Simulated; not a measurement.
**BeN (quartet): PBE, BLYP, r2SCAN, B97M-V, PBE0, B3LYP over vertical spin and charge gaps, def2-QZVPP**

How well do these functionals follow the top wave-function level for BeN (quartet) over vertical spin and charge gaps?

Program: an electronic-structure code, Gaussian basis. Level of theory: def2-QZVPP, all electrons in the functionals. These are calculated values, not measurements.

To be run: PBE, BLYP, r2SCAN, B97M-V, PBE0, B3LYP, at charge 0, quartet; charge 0, doublet; charge 0, sextet; charge 1, triplet; charge 1, quintet.

**1. The geometry**

The geometry is a PBE0/def2-TZVP stationary point (not a proven minimum).

2 atoms, charge 0, spin multiplicity 4.

Atoms are counted from 1 here; the program's logs count them from 0.

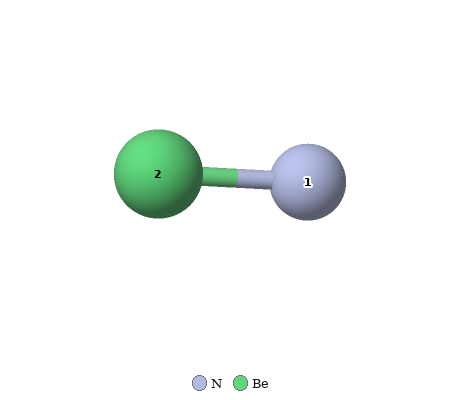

The geometry (nitrogen light blue, beryllium green); atoms are numbered from 1 in the order of the file.

No dispersion term is added; B97M-V holds VV10 nonlocal correlation. B3LYP takes the VWN-RPA correlation.

The geometry shown and the zero of energy belong to the point charge 0, quartet. The yardstick, UCCSD(T), and other wave-function levels (R restricted, U unrestricted, valence and pair active spaces) come from earlier runs.

**2. PBE, charge 0, quartet**

Input file in.yaml:

```yaml
crystal:
  periodic: [false, false, false]
  atoms:
    - {symbol: N, position_ang: [0.000000, 0.000000, 0.000000]}
    - {symbol: Be, position_ang: [0.000000, 0.000000, 1.604700]}
basis:
  gaussian: {orbitals: "def2-QZVPP.json"}
magnetization: {spin_polarized: true, initial_magnetization: 3}
hamiltonian: {xc: {name: PBE}}
output: {orbitals: {seedname: orbitals}}
```

Command:

```
> dft run in.yaml --threads 1 --pin off --events-out ev --progress --plain --max-ram 2393MiB
```

The log of the run, shortened:

```text
Functional definition: PBE
  name "PBE"
  cite "Perdew, Burke & Ernzerhof, Phys. Rev. Lett. 77, 3865 (1996) doi:10.1103/PhysRevLett.77.3865"
  parent pbe
[...]
335 factors; their error is unknown
[...]
mean field -1884.35894962 eV, -69.2489141343 hartree, gradient 1.3e-5 eV, S^2 3.753409; 4 other end points of the search recorded, 0 dependent functions left out
reference -1884.35898825 eV, -69.2489155539 hartree; 7, 4 occupied and 86, 89 virtual orbitals, 335 factors
Total energy: -1884.35898825 eV, -69.2489155539 hartree
```

Run time: 2.2 s. Hardware: 1 thread of Arm Neoverse V1, shared host.

From the report: ⟨S²⟩ of the determinant 3.753 (pure quartet: 3.75).

**3. PBE, charge 0, doublet**

in.yaml, as its differences from that of step 2:

```diff
@@ -7,3 +7,3 @@
   gaussian: {orbitals: "def2-QZVPP.json"}
-magnetization: {spin_polarized: true, initial_magnetization: 3}
+magnetization: {spin_polarized: true, initial_magnetization: 1}
 hamiltonian: {xc: {name: PBE}}
```

Same command.

The log of the run, shortened:

```text
Functional definition: PBE
  name "PBE"
  cite "Perdew, Burke & Ernzerhof, Phys. Rev. Lett. 77, 3865 (1996) doi:10.1103/PhysRevLett.77.3865"
  parent pbe
[...]
335 factors; their error is unknown
[...]
mean field -1884.28390682 eV, -69.2461563623 hartree, gradient 6.1e-6 eV, S^2 1.489290; 15 other end points of the search recorded, 0 dependent functions left out
reference -1884.28394391 eV, -69.2461577251 hartree; 6, 5 occupied and 87, 88 virtual orbitals, 335 factors
Total energy: -1884.28394391 eV, -69.2461577251 hartree
```

Run time: 7 s. Hardware: 1 thread of Arm Neoverse V1, shared host.

From the report: ⟨S²⟩ of the determinant 1.489 (pure doublet: 0.75). The determinant is far from a pure spin state, so its energy mixes those of several spin states (harmless only where they are near-degenerate, as at dissociation).

From charge 0, quartet: +0.075 eV.

**4. PBE, charge 0, sextet**

in.yaml, as its differences from that of step 3:

```diff
@@ -7,3 +7,3 @@
   gaussian: {orbitals: "def2-QZVPP.json"}
-magnetization: {spin_polarized: true, initial_magnetization: 1}
+magnetization: {spin_polarized: true, initial_magnetization: 5}
 hamiltonian: {xc: {name: PBE}}
```

Same command.

The log of the run, shortened:

```text
Functional definition: PBE
  name "PBE"
  cite "Perdew, Burke & Ernzerhof, Phys. Rev. Lett. 77, 3865 (1996) doi:10.1103/PhysRevLett.77.3865"
  parent pbe
[...]
335 factors; their error is unknown
[...]
mean field -1878.50075369 eV, -69.0336294047 hartree, gradient 3.3e-6 eV, S^2 8.751805; 1 other end points of the search recorded, 0 dependent functions left out
reference -1878.50079425 eV, -69.0336308950 hartree; 8, 3 occupied and 85, 90 virtual orbitals, 335 factors
Total energy: -1878.50079425 eV, -69.0336308950 hartree
```

Run time: 1.5 s. Hardware: 1 thread of Arm Neoverse V1, shared host.

From the report: ⟨S²⟩ of the determinant 8.752 (pure sextet: 8.75).

From charge 0, quartet: +5.858 eV.

**5. PBE, charge 1, triplet**

in.yaml, as its differences from that of step 4:

```diff
@@ -7,3 +7,4 @@
   gaussian: {orbitals: "def2-QZVPP.json"}
-magnetization: {spin_polarized: true, initial_magnetization: 5}
+total_charge: 1
+magnetization: {spin_polarized: true, initial_magnetization: 2}
 hamiltonian: {xc: {name: PBE}}
```

The command is unchanged.

The log of the run, shortened:

```text
Functional definition: PBE
  name "PBE"
  cite "Perdew, Burke & Ernzerhof, Phys. Rev. Lett. 77, 3865 (1996) doi:10.1103/PhysRevLett.77.3865"
  parent pbe
[...]
335 factors; their error is unknown
[...]
mean field -1875.57426239 eV, -68.9260828330 hartree, gradient 3.0e-5 eV, S^2 2.010745; 2 other end points of the search recorded, 0 dependent functions left out
reference -1875.57429972 eV, -68.9260842047 hartree; 6, 4 occupied and 87, 89 virtual orbitals, 335 factors
Total energy: -1875.57429972 eV, -68.9260842047 hartree
```

Run time: 1.3 s. Hardware: 1 thread of Arm Neoverse V1, shared host.

From the report: ⟨S²⟩ of the determinant 2.011 (pure triplet: 2.00).

From charge 0, quartet: +8.785 eV.

**6. PBE, charge 1, quintet**

in.yaml, as its differences from that of step 5:

```diff
@@ -8,3 +8,3 @@
 total_charge: 1
-magnetization: {spin_polarized: true, initial_magnetization: 2}
+magnetization: {spin_polarized: true, initial_magnetization: 4}
 hamiltonian: {xc: {name: PBE}}
```

Launched as before.

The log of the run, shortened:

```text
Functional definition: PBE
  name "PBE"
  cite "Perdew, Burke & Ernzerhof, Phys. Rev. Lett. 77, 3865 (1996) doi:10.1103/PhysRevLett.77.3865"
  parent pbe
[...]
335 factors; their error is unknown
[...]
mean field -1873.02112401 eV, -68.8322567280 hartree, gradient 4.2e-6 eV, S^2 6.001578; 0 other end points of the search recorded, 0 dependent functions left out
reference -1873.02116958 eV, -68.8322584028 hartree; 7, 3 occupied and 86, 90 virtual orbitals, 335 factors
Total energy: -1873.02116958 eV, -68.8322584028 hartree
```

Run time: 1.1 s. Hardware: 1 thread of Arm Neoverse V1, shared host.

From the report: ⟨S²⟩ of the determinant 6.002 (pure quintet: 6.00).

From charge 0, quartet: +11.338 eV.

**7. BLYP, charge 0, quartet**

Input file in.yaml:

```yaml
crystal:
  periodic: [false, false, false]
  atoms:
    - {symbol: N, position_ang: [0.000000, 0.000000, 0.000000]}
    - {symbol: Be, position_ang: [0.000000, 0.000000, 1.604700]}
basis:
  gaussian: {orbitals: "def2-QZVPP.json"}
magnetization: {spin_polarized: true, initial_magnetization: 3}
hamiltonian: {xc: {name: BLYP}}
```

Same command.

The log of the run, shortened:

```text
Functional definition: BLYP
  name "BLYP"
  cite "Becke, Phys. Rev. A 38, 3098 (1988) doi:10.1103/PhysRevA.38.3098"
  cite "Lee, Yang & Parr, Phys. Rev. B 37, 785 (1988) doi:10.1103/PhysRevB.37.785"
[...]
335 factors; their error is unknown
[...]
mean field -1886.70116313 eV, -69.3349888930 hartree, gradient 9.0e-6 eV, S^2 3.753778; 4 other end points of the search recorded, 0 dependent functions left out
reference -1886.70140483 eV, -69.3349977754 hartree; 7, 4 occupied and 86, 89 virtual orbitals, 335 factors
Total energy: -1886.70140483 eV, -69.3349977754 hartree
```

Wall time 2.4 s (1 thread of Arm Neoverse V1, shared host).

From the report: ⟨S²⟩ of the determinant 3.754 (pure quartet: 3.75).

**8. BLYP, charge 0, doublet**

in.yaml, as its differences from that of step 7:

```diff
@@ -7,3 +7,3 @@
   gaussian: {orbitals: "def2-QZVPP.json"}
-magnetization: {spin_polarized: true, initial_magnetization: 3}
+magnetization: {spin_polarized: true, initial_magnetization: 1}
 hamiltonian: {xc: {name: BLYP}}
```

The command is unchanged.

The log of the run, shortened:

```text
Functional definition: BLYP
  name "BLYP"
  cite "Becke, Phys. Rev. A 38, 3098 (1988) doi:10.1103/PhysRevA.38.3098"
  cite "Lee, Yang & Parr, Phys. Rev. B 37, 785 (1988) doi:10.1103/PhysRevB.37.785"
[...]
335 factors; their error is unknown
[...]
mean field -1886.69908117 eV, -69.3349123824 hartree, gradient 7.9e-6 eV, S^2 1.440537; 16 other end points of the search recorded, 0 dependent functions left out
reference -1886.69932645 eV, -69.3349213964 hartree; 6, 5 occupied and 87, 88 virtual orbitals, 335 factors
Total energy: -1886.69932645 eV, -69.3349213964 hartree
```

Wall time 11 s (1 thread of Arm Neoverse V1, shared host).

From the report: ⟨S²⟩ of the determinant 1.441 (pure doublet: 0.75). The determinant is far from a pure spin state, so its energy mixes those of several spin states (harmless only where they are near-degenerate, as at dissociation).

From charge 0, quartet: +0.002 eV.

**9. BLYP, charge 0, sextet**

in.yaml, as its differences from that of step 8:

```diff
@@ -7,3 +7,3 @@
   gaussian: {orbitals: "def2-QZVPP.json"}
-magnetization: {spin_polarized: true, initial_magnetization: 1}
+magnetization: {spin_polarized: true, initial_magnetization: 5}
 hamiltonian: {xc: {name: BLYP}}
```

The command is unchanged.

The log of the run, shortened:

```text
Functional definition: BLYP
  name "BLYP"
  cite "Becke, Phys. Rev. A 38, 3098 (1988) doi:10.1103/PhysRevA.38.3098"
  cite "Lee, Yang & Parr, Phys. Rev. B 37, 785 (1988) doi:10.1103/PhysRevB.37.785"
[...]
335 factors; their error is unknown
[...]
mean field -1880.57376075 eV, -69.1098110089 hartree, gradient 3.3e-5 eV, S^2 8.752411; 1 other end points of the search recorded, 0 dependent functions left out
reference -1880.57403757 eV, -69.1098211820 hartree; 8, 3 occupied and 85, 90 virtual orbitals, 335 factors
Total energy: -1880.57403757 eV, -69.1098211820 hartree
```

Wall time 1.4 s (1 thread of Arm Neoverse V1, shared host).

From the report: ⟨S²⟩ of the determinant 8.752 (pure sextet: 8.75).

From charge 0, quartet: +6.127 eV.

**10. BLYP, charge 1, triplet**

in.yaml, as its differences from that of step 9:

```diff
@@ -7,3 +7,4 @@
   gaussian: {orbitals: "def2-QZVPP.json"}
-magnetization: {spin_polarized: true, initial_magnetization: 5}
+total_charge: 1
+magnetization: {spin_polarized: true, initial_magnetization: 2}
 hamiltonian: {xc: {name: BLYP}}
```

Launched as before.

The log of the run, shortened:

```text
Functional definition: BLYP
  name "BLYP"
  cite "Becke, Phys. Rev. A 38, 3098 (1988) doi:10.1103/PhysRevA.38.3098"
  cite "Lee, Yang & Parr, Phys. Rev. B 37, 785 (1988) doi:10.1103/PhysRevB.37.785"
[...]
335 factors; their error is unknown
[...]
mean field -1878.03705802 eV, -69.0165889029 hartree, gradient 3.4e-5 eV, S^2 2.016575; 5 other end points of the search recorded, 0 dependent functions left out
reference -1878.03731398 eV, -69.0165983095 hartree; 6, 4 occupied and 87, 89 virtual orbitals, 335 factors
Total energy: -1878.03731398 eV, -69.0165983095 hartree
```

Wall time 4.3 s (1 thread of Arm Neoverse V1, shared host).

From the report: ⟨S²⟩ of the determinant 2.017 (pure triplet: 2.00).

From charge 0, quartet: +8.664 eV.

**11. BLYP, charge 1, quintet**

in.yaml, as its differences from that of step 10:

```diff
@@ -8,3 +8,3 @@
 total_charge: 1
-magnetization: {spin_polarized: true, initial_magnetization: 2}
+magnetization: {spin_polarized: true, initial_magnetization: 4}
 hamiltonian: {xc: {name: BLYP}}
```

The command is unchanged.

The log of the run, shortened:

```text
Functional definition: BLYP
  name "BLYP"
  cite "Becke, Phys. Rev. A 38, 3098 (1988) doi:10.1103/PhysRevA.38.3098"
  cite "Lee, Yang & Parr, Phys. Rev. B 37, 785 (1988) doi:10.1103/PhysRevB.37.785"
[...]
335 factors; their error is unknown
[...]
mean field -1875.32929341 eV, -68.9170803888 hartree, gradient 4.8e-6 eV, S^2 6.002088; 0 other end points of the search recorded, 0 dependent functions left out
reference -1875.32956467 eV, -68.9170903576 hartree; 7, 3 occupied and 86, 90 virtual orbitals, 335 factors
Total energy: -1875.32956467 eV, -68.9170903576 hartree
```

It took 1.1 s on 1 thread of Arm Neoverse V1, shared host.

From the report: ⟨S²⟩ of the determinant 6.002 (pure quintet: 6.00).

From charge 0, quartet: +11.372 eV.

**12. r2SCAN, charge 0, quartet**

Input file in.yaml:

```yaml
crystal:
  periodic: [false, false, false]
  atoms:
    - {symbol: N, position_ang: [0.000000, 0.000000, 0.000000]}
    - {symbol: Be, position_ang: [0.000000, 0.000000, 1.604700]}
basis:
  gaussian: {orbitals: "def2-QZVPP.json"}
magnetization: {spin_polarized: true, initial_magnetization: 3}
hamiltonian: {xc: {name: r2SCAN}}
```

The command is unchanged.

The log of the run, shortened:

```text
Functional definition: r2SCAN
  name "r2SCAN"
  cite "Furness, Kaplan, Ning, Perdew & Sun, J. Phys. Chem. Lett. 11, 8208 (2020) doi:10.1021/acs.jpclett.0c02405"
  cite "Furness, Kaplan, Ning, Perdew & Sun, J. Phys. Chem. Lett. 11, 9248 (2020) doi:10.1021/acs.jpclett.0c03077"
  parent r2scan
[...]
335 factors; their error is unknown
[...]
mean field -1886.02994716 eV, -69.3103221611 hartree, gradient 4.1e-5 eV, S^2 3.756798; 1 other end points of the search recorded, 0 dependent functions left out
reference -1886.02996433 eV, -69.3103227920 hartree; 7, 4 occupied and 86, 89 virtual orbitals, 335 factors
Total energy: -1886.02996433 eV, -69.3103227920 hartree
```

Wall time 2.5 s (1 thread of Arm Neoverse V1, shared host).

From the report: ⟨S²⟩ of the determinant 3.757 (pure quartet: 3.75).

**13. r2SCAN, charge 0, doublet**

in.yaml, as its differences from that of step 12:

```diff
@@ -7,3 +7,3 @@
   gaussian: {orbitals: "def2-QZVPP.json"}
-magnetization: {spin_polarized: true, initial_magnetization: 3}
+magnetization: {spin_polarized: true, initial_magnetization: 1}
 hamiltonian: {xc: {name: r2SCAN}}
```

The command is unchanged.

The log of the run, shortened:

```text
Functional definition: r2SCAN
  name "r2SCAN"
  cite "Furness, Kaplan, Ning, Perdew & Sun, J. Phys. Chem. Lett. 11, 8208 (2020) doi:10.1021/acs.jpclett.0c02405"
  cite "Furness, Kaplan, Ning, Perdew & Sun, J. Phys. Chem. Lett. 11, 9248 (2020) doi:10.1021/acs.jpclett.0c03077"
  parent r2scan
[...]
335 factors; their error is unknown
[...]
mean field -1885.90311130 eV, -69.3056610291 hartree, gradient 5.2e-6 eV, S^2 1.757162; 8 other end points of the search recorded, 0 dependent functions left out
reference -1885.90312907 eV, -69.3056616824 hartree; 6, 5 occupied and 87, 88 virtual orbitals, 335 factors
Total energy: -1885.90312907 eV, -69.3056616824 hartree
```

Wall time 17 s (1 thread of Arm Neoverse V1, shared host).

From the report: ⟨S²⟩ of the determinant 1.757 (pure doublet: 0.75). The determinant is far from a pure spin state, so its energy mixes those of several spin states (harmless only where they are near-degenerate, as at dissociation).

From charge 0, quartet: +0.127 eV.

**14. r2SCAN, charge 0, sextet**

in.yaml, as its differences from that of step 13:

```diff
@@ -7,3 +7,3 @@
   gaussian: {orbitals: "def2-QZVPP.json"}
-magnetization: {spin_polarized: true, initial_magnetization: 1}
+magnetization: {spin_polarized: true, initial_magnetization: 5}
 hamiltonian: {xc: {name: r2SCAN}}
```

The command is unchanged.

The log of the run, shortened:

```text
Functional definition: r2SCAN
  name "r2SCAN"
  cite "Furness, Kaplan, Ning, Perdew & Sun, J. Phys. Chem. Lett. 11, 8208 (2020) doi:10.1021/acs.jpclett.0c02405"
  cite "Furness, Kaplan, Ning, Perdew & Sun, J. Phys. Chem. Lett. 11, 9248 (2020) doi:10.1021/acs.jpclett.0c03077"
  parent r2scan
[...]
335 factors; their error is unknown
[...]
mean field -1880.53651468 eV, -69.1084422412 hartree, gradient 1.1e-5 eV, S^2 8.753825; 1 other end points of the search recorded, 0 dependent functions left out
reference -1880.53653199 eV, -69.1084428772 hartree; 8, 3 occupied and 85, 90 virtual orbitals, 335 factors
Total energy: -1880.53653199 eV, -69.1084428772 hartree
```

Run time: 2.6 s. Hardware: 1 thread of Arm Neoverse V1, shared host.

From the report: ⟨S²⟩ of the determinant 8.754 (pure sextet: 8.75).

From charge 0, quartet: +5.493 eV.

**15. r2SCAN, charge 1, triplet**

in.yaml, as its differences from that of step 14:

```diff
@@ -7,3 +7,4 @@
   gaussian: {orbitals: "def2-QZVPP.json"}
-magnetization: {spin_polarized: true, initial_magnetization: 5}
+total_charge: 1
+magnetization: {spin_polarized: true, initial_magnetization: 2}
 hamiltonian: {xc: {name: r2SCAN}}
```

The command is unchanged.

The log of the run, shortened:

```text
Functional definition: r2SCAN
  name "r2SCAN"
  cite "Furness, Kaplan, Ning, Perdew & Sun, J. Phys. Chem. Lett. 11, 8208 (2020) doi:10.1021/acs.jpclett.0c02405"
  cite "Furness, Kaplan, Ning, Perdew & Sun, J. Phys. Chem. Lett. 11, 9248 (2020) doi:10.1021/acs.jpclett.0c03077"
  parent r2scan
[...]
335 factors; their error is unknown
[...]
mean field -1877.19052811 eV, -68.9854795027 hartree, gradient 3.0e-6 eV, S^2 2.016369; 3 other end points of the search recorded, 0 dependent functions left out
reference -1877.19054033 eV, -68.9854799518 hartree; 6, 4 occupied and 87, 89 virtual orbitals, 335 factors
Total energy: -1877.19054033 eV, -68.9854799518 hartree
```

It took 3.3 s on 1 thread of Arm Neoverse V1, shared host.

From the report: ⟨S²⟩ of the determinant 2.016 (pure triplet: 2.00).

From charge 0, quartet: +8.839 eV.

**16. r2SCAN, charge 1, quintet**

in.yaml, as its differences from that of step 15:

```diff
@@ -8,3 +8,3 @@
 total_charge: 1
-magnetization: {spin_polarized: true, initial_magnetization: 2}
+magnetization: {spin_polarized: true, initial_magnetization: 4}
 hamiltonian: {xc: {name: r2SCAN}}
```

Same command.

The log of the run, shortened:

```text
Functional definition: r2SCAN
  name "r2SCAN"
  cite "Furness, Kaplan, Ning, Perdew & Sun, J. Phys. Chem. Lett. 11, 8208 (2020) doi:10.1021/acs.jpclett.0c02405"
  cite "Furness, Kaplan, Ning, Perdew & Sun, J. Phys. Chem. Lett. 11, 9248 (2020) doi:10.1021/acs.jpclett.0c03077"
  parent r2scan
[...]
335 factors; their error is unknown
[...]
mean field -1875.08331678 eV, -68.9080409144 hartree, gradient 2.6e-5 eV, S^2 6.003191; 0 other end points of the search recorded, 0 dependent functions left out
reference -1875.08333234 eV, -68.9080414863 hartree; 7, 3 occupied and 86, 90 virtual orbitals, 335 factors
Total energy: -1875.08333234 eV, -68.9080414863 hartree
```

Run time: 2.4 s. Hardware: 1 thread of Arm Neoverse V1, shared host.

From the report: ⟨S²⟩ of the determinant 6.003 (pure quintet: 6.00).

From charge 0, quartet: +10.947 eV.

**17. B97M-V, charge 0, quartet**

Input file in.yaml:

```yaml
crystal:
  periodic: [false, false, false]
  atoms:
    - {symbol: N, position_ang: [0.000000, 0.000000, 0.000000]}
    - {symbol: Be, position_ang: [0.000000, 0.000000, 1.604700]}
basis:
  gaussian: {orbitals: "def2-QZVPP.json"}
magnetization: {spin_polarized: true, initial_magnetization: 3}
hamiltonian: {xc: {name: B97M-V}}
```

The command is unchanged.

The log of the run, shortened:

```text
Functional definition: B97M-V
  name "B97M-V"
  cite "Mardirossian & Head-Gordon, J. Chem. Phys. 142, 074111 (2015) doi:10.1063/1.4907719"
  cite "Becke, J. Chem. Phys. 107, 8554 (1997) doi:10.1063/1.475007"
  cite "Vydrov & Van Voorhis, J. Chem. Phys. 133, 244103 (2010) doi:10.1063/1.3521275"
  # Of w^i u^j: cxij and so on, Table III.
[...]
  gx(w, u) = cx00 + cx01*u + cx02*u^2 + (cx10 + cx11*u)*w
[...]
  gos(w, u) = cos00 + cos01*u + cos03*u^3 + cos10*w + cos32*w^3*u^2
[...]
      + integral(e_c_pw_mod_opposite_spin*gos(b97_w_opposite, b97_u_opposite)) + vv10(b, c)
335 factors; their error is unknown
[...]
mean field -1887.27033856 eV, -69.3559057042 hartree, gradient 2.7e-5 eV, S^2 3.756854; 1 other end points of the search recorded, 0 dependent functions left out
reference -1887.27039313 eV, -69.3559077098 hartree; 7, 4 occupied and 86, 89 virtual orbitals, 335 factors
Total energy: -1887.27039313 eV, -69.3559077098 hartree
```

Run time: 3.8 s. Hardware: 1 thread of Arm Neoverse V1, shared host.

From the report: ⟨S²⟩ of the determinant 3.757 (pure quartet: 3.75).

**18. B97M-V, charge 0, doublet**

in.yaml, as its differences from that of step 17:

```diff
@@ -7,3 +7,3 @@
   gaussian: {orbitals: "def2-QZVPP.json"}
-magnetization: {spin_polarized: true, initial_magnetization: 3}
+magnetization: {spin_polarized: true, initial_magnetization: 1}
 hamiltonian: {xc: {name: B97M-V}}
```

Same command.

The log of the run, shortened:

```text
Functional definition: B97M-V
  name "B97M-V"
  cite "Mardirossian & Head-Gordon, J. Chem. Phys. 142, 074111 (2015) doi:10.1063/1.4907719"
  cite "Becke, J. Chem. Phys. 107, 8554 (1997) doi:10.1063/1.475007"
  cite "Vydrov & Van Voorhis, J. Chem. Phys. 133, 244103 (2010) doi:10.1063/1.3521275"
  # Of w^i u^j: cxij and so on, Table III.
[...]
  gx(w, u) = cx00 + cx01*u + cx02*u^2 + (cx10 + cx11*u)*w
[...]
  gos(w, u) = cos00 + cos01*u + cos03*u^3 + cos10*w + cos32*w^3*u^2
[...]
      + integral(e_c_pw_mod_opposite_spin*gos(b97_w_opposite, b97_u_opposite)) + vv10(b, c)
335 factors; their error is unknown
[...]
mean field -1887.05633503 eV, -69.3480412196 hartree, gradient 6.0e-6 eV, S^2 1.601094; 14 other end points of the search recorded, 0 dependent functions left out
reference -1887.05638754 eV, -69.3480431493 hartree; 6, 5 occupied and 87, 88 virtual orbitals, 335 factors
Total energy: -1887.05638754 eV, -69.3480431493 hartree
```

Wall time 25 s (1 thread of Arm Neoverse V1, shared host).

From the report: ⟨S²⟩ of the determinant 1.601 (pure doublet: 0.75). The determinant is far from a pure spin state, so its energy mixes those of several spin states (harmless only where they are near-degenerate, as at dissociation).

From charge 0, quartet: +0.214 eV.

(Continued in part 2 of 2.)
